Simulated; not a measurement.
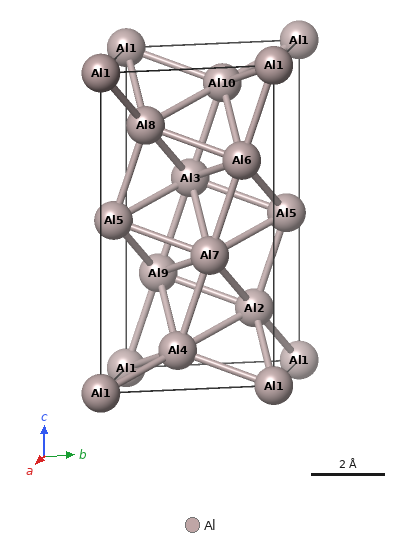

Fig. 1: The structure as given in the input (ball-and-stick view of the cell of the calculation, seen slightly off an axis; atoms are numbered from 1 in the order of the input).

# Run report: Al, single-point calculation

The run: single-point calculation of Al (10 atoms in the cell). Method and program: DFT PBEsol, scalar-relativistic, plane waves, PAW, no spin polarisation.

The structure derives from an entry of the Crystallography Open Database. It belongs to a series of runs on one base structure; here: bulk in the cell of the (2 1 0) plane. Figures and captions count atoms from 1; the log counts them from 0 in places.

**The input**
```yaml
crystal:
  lattice:
    - [4.0155876257, 0.0, 0.0]
    - [-2.0077938129, 4.4895634504, 0.0]
    - [0.0, 0.0, 8.9791269008]
  atoms:
    - { symbol: Al, position: [0.0, 0.0, 0.0] }
    - { symbol: Al, position: [0.4, 0.8, 0.2] }
    - { symbol: Al, position: [0.2, 0.4, 0.6] }
    - { symbol: Al, position: [0.7, 0.4, 0.1] }
    - { symbol: Al, position: [0.5, 1.0, 0.5] }
    - { symbol: Al, position: [0.9, 0.8, 0.7] }
    - { symbol: Al, position: [0.8, 0.6, 0.4] }
    - { symbol: Al, position: [0.6, 0.2, 0.8] }
    - { symbol: Al, position: [0.1, 0.2, 0.3] }
    - { symbol: Al, position: [0.3, 0.6, 0.9] }
basis:
  ecutwfc: 420
kpoints:
  mp_grid: { grid: [10, 10, 4] }
hamiltonian:
  xc: pbesol
scf:
  occupations: { method: gaussian, width: 0.1 }
output:
  forces: true
  stress: true
  eigenvalues: true
```

Machine: 4 threads of Intel Xeon @ 2.50GHz (Skylake/Cascade Lake), 189 GiB of memory available, shared host.

Run as:
```bash
dft run input.yaml --threads 4 --pin off --max-ram 11264MiB --backend cpu --events-out ev --progress --plain --runs-dir out
```

**What the program printed**
```
Engine: dft, x86_64-unknown-linux-gnu
Pseudopotentials: kind: paw
Pseudopotential: Al, paw, valence charge 3, recommended cutoff 420 eV (normal), Al.paw
Functional definition: PBEsol
  exchange = pbesol_x
  correlation = pbesol_c
Crystal: 10 atoms, lattice volume = 161.878 Å³
Basis set: ecut = 420 eV, 3183 PW (Γ), exchange–correlation on 54×72×128 points (8 copies of the dense FFT grid, shifted against one another)
Bands: 25, of which v1, the nominal top of the filled ones, is band 15 counted from 1 (14 counted from 0)
Symmetry: 40 space group operations
Space group: Fm-3m (ITA 225), of the structure as read, at distance tolerance 5.4e-5 Å
k-points: 117 of 400
Non-local potential: Al, projectors of the file, l = 0: 2, l = 1: 2, l = 2: 1
PAW form: soft (Blöchl's): semilocal exchange-correlation on the pseudo side does not see the compensation charge
PAW frozen core: Al, regenerated for the run's functional, and the local potential with it (the file was generated under x = pbe(κ = 0.804, μ = 0.2195149727645171), c = pbe(β = 0.06672455060314922))
PAW one-centre angular grid: Al, 110 points (default); XC on 64 Gauss nodes
Initial density: superposition of atomic densities (neutral atoms: chi_scale 0, normalization atom), corrected by the library's trained network
Initial wavefunctions: pseudopotential atomic-orbital guess
Functional: x = pbesol(κ = 0.804, μ = 0.12345679012345678), c = pbesol(β = 0.046)
SCF iter   1: F=—  HF=-5245.466453 eV  |F-HF|=—  |Δ(HF+E_count)|=         —  Δρ=7.15e-4  dr2=3.68e-4  ethr=1.77e-3  ⟨swp⟩=6.4  Hψ=15414  notcnv=0  defer=10
preconditioner: auto → Kerker (q_TF=auto, 2.060 Å⁻¹)  [metal: Δε(μ)=0.011 eV  Ē_g=6.858 eV  σ=0.100 eV  W_gap=0.06  n_scr=26 (ndim 8)  ℏωp=16.0 eV  f_vac=0.000  D(μ)=4.47/eV (n_scr^D=36)]
SCF iter   2: F=—  HF=-5245.466812 eV  |F-HF|=—  |Δ(HF+E_count)|=   3.59e-4  Δρ=4.13e-4  dr2=1.39e-4  ethr=1.23e-6  ⟨swp⟩=2.0  Hψ=4842  notcnv=0  defer=17
SCF iter   3: F=—  HF=-5245.466857 eV  |F-HF|=—  |Δ(HF+E_count)|=   4.53e-5  Δρ=3.41e-5  dr2=1.65e-6  ethr=4.65e-7  ⟨swp⟩=1.0  Hψ=2561  notcnv=0  defer=17
SCF iter   4: F=—  HF=-5245.466856 eV  |F-HF|=—  |Δ(HF+E_count)|=   9.60e-7  Δρ=7.24e-6  dr2=7.88e-8  ethr=5.51e-9  ⟨swp⟩=2.1  Hψ=4101  notcnv=0  defer=17
iter 5 did not close the SCF: its close was put off for the readings that it lacked (scf_convergence_deferred on its scf_iter line)
SCF iter   5: F=-5245.466856 eV  HF=-5245.466856 eV  |F-HF|=2.22e-10  |Δ(HF+E_count)|=   4.33e-8  Δρ=1.21e-6  dr2=1.16e-9  ethr=2.63e-10  ⟨swp⟩=1.3  Hψ=2945  notcnv=0  defer=17
SCF iter   6: F=-5245.466856 eV  HF=-5245.466856 eV  |F-HF|=5.46e-12  |Δ(HF+E_count)|=  2.21e-10  Δρ=9.20e-8  dr2=1.21e-11  ethr=3.87e-12  ⟨swp⟩=4.8  Hψ=10161  notcnv=0
SCF 1 converged in 6 iterations: F = -5245.466856 eV  dr2 = 1.21e-11
  greatest PAW one-centre occupation: 0.449 electrons in one spin orbital (limit 2), on the Al atom at site 9 (counted from 0), in its partial waves of l = 0
```

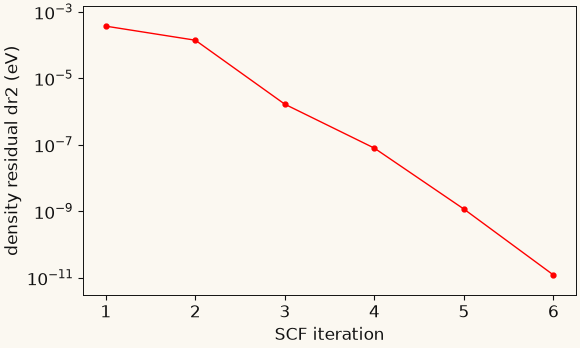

Fig. 2: Convergence of the self-consistent field: density residual dr2 against the SCF iteration. The residual falls at every step.

```
SCF converged after 6 iterations
Free energy (F): -5245.466856 eV
Harris-Foulkes:  -5245.466856 eV  (|F-HF|=5.46e-12)
Internal energy: -5245.444476 eV  (E = F + TS)
E sigma→0 (E₀):  -5245.455666 eV
Entropy (-TS):   -0.022380 eV (-2.238 meV/atom)
Fermi energy:    8.093325 eV
--- Per-component energies (eV) ---
  E_band       = 108.382071
  E_kinetic    = 231.207022
  E_local      = 100.562076  (includes V_loc(G=0)·N_el)
  E_nonlocal   = 103.971003
  E_hartree    = 1.074461
  E_xc         = -395.224250
  E_vxc        = -293.114779  (∫ρ·V_xc dr)
  E_paw        = -4547.379895  (= ΣΔE_a)
  E_vpaw       = -36.392141  (= ΣTr[D̂ρ^β])
  E_aug_tail   = -0.000026  (compensation charges beyond the density's cutoff)
  E_ewald      = -739.846258
  E_core_change = 0.191390  (= ΣΔE_core)
  E_smearing   = -0.022380  (= −TS)
  E_closure    = 0.000000  (closes the sum)
  Σ components = -5245.466856   (vs F -5245.466856, Δ=0.00e0)
--- Forces (eV/Å), atoms counted from 1 ---
  atom   1  Al     0.00000000     0.00000000     0.00000000
  atom   2  Al    -0.00000000    -0.00000000    -0.00000000
  atom   3  Al     0.00000000    -0.00000000     0.00000000
  atom   4  Al    -0.00000000    -0.00000000     0.00000000
  atom   5  Al     0.00000000     0.00000000     0.00000000
  atom   6  Al     0.00000000    -0.00000000     0.00000000
  atom   7  Al     0.00000000     0.00000000     0.00000000
  atom   8  Al     0.00000000    -0.00000000     0.00000000
  atom   9  Al     0.00000000     0.00000000     0.00000000
  atom  10  Al     0.00000000     0.00000000     0.00000000
  max |Σ_I F_I| component: 3.13e-24 eV/Å
--- Stress (GPa, compression-positive) ---
        0.626872       0.000000       0.000000
        0.000000      -0.518830      -0.539297
        0.000000      -0.539297      -0.098532
  P = ⅓ Tr σ = 0.0032 GPa (0.032 kbar)
--- Band table (eV; the first three rows and the last of 117) ---
  k-point 0: bands = ["-3.1701", "-1.3478", "-1.3478", "3.9617", "3.9617", "3.9618", "3.9618", "5.1239", "5.6771", "5.6771", "6.4702", "6.7988", "6.7988", "8.3014", "8.3014", "8.4778", "8.4778", "8.4778", "8.4778", "9.9020", "9.9020", "9.9021", "9.9021", "11.2226", "11.2227"]
  k-point 1: bands = ["-3.0555", "-2.1421", "-0.3334", "2.3321", "4.0570", "4.0767", "4.8002", "4.9407", "5.7415", "6.5778", "6.9036", "6.9036", "7.0049", "7.7427", "7.7428", "8.3592", "8.4154", "8.9555", "9.2607", "9.3746", "9.4237", "9.4238", "9.9034", "10.5011", "10.9196"]
  k-point 2: bands = ["-2.7122", "-2.7122", "0.8958", "0.8958", "4.3517", "4.3517", "4.4040", "4.4040", "7.2180", "7.2180", "7.2182", "7.2182", "7.2183", "7.2183", "8.0806", "8.0806", "8.2051", "8.2051", "8.7378", "8.7378", "9.2942", "9.2942", "10.5801", "10.5801", "10.5807"]
  k-point 116: bands = ["-0.7653", "0.1331", "0.6694", "1.3810", "1.5582", "1.9123", "2.2649", "3.3149", "3.9837", "4.5836", "5.5938", "5.9386", "6.2781", "6.5791", "6.9053", "7.8215", "7.9389", "8.1091", "9.3642", "9.9600", "10.1867", "10.9716", "12.3120", "12.4778", "13.3652"]
```

**Results in brief**

- outcome: converged
- space group (tolerance 0.01 Å): Fm-3m (225)
- electrons treated: 30
- free energy: −5245.4669 eV
- Fermi energy: 8.093 eV
- gap on the k-point mesh: none (metallic)
- pressure: 0.00 GPa
- largest force (length of the vector): under 0.001 eV/Å
- wall time: 18 s (CPU time 51 s)
- peak memory: 0.7 GiB
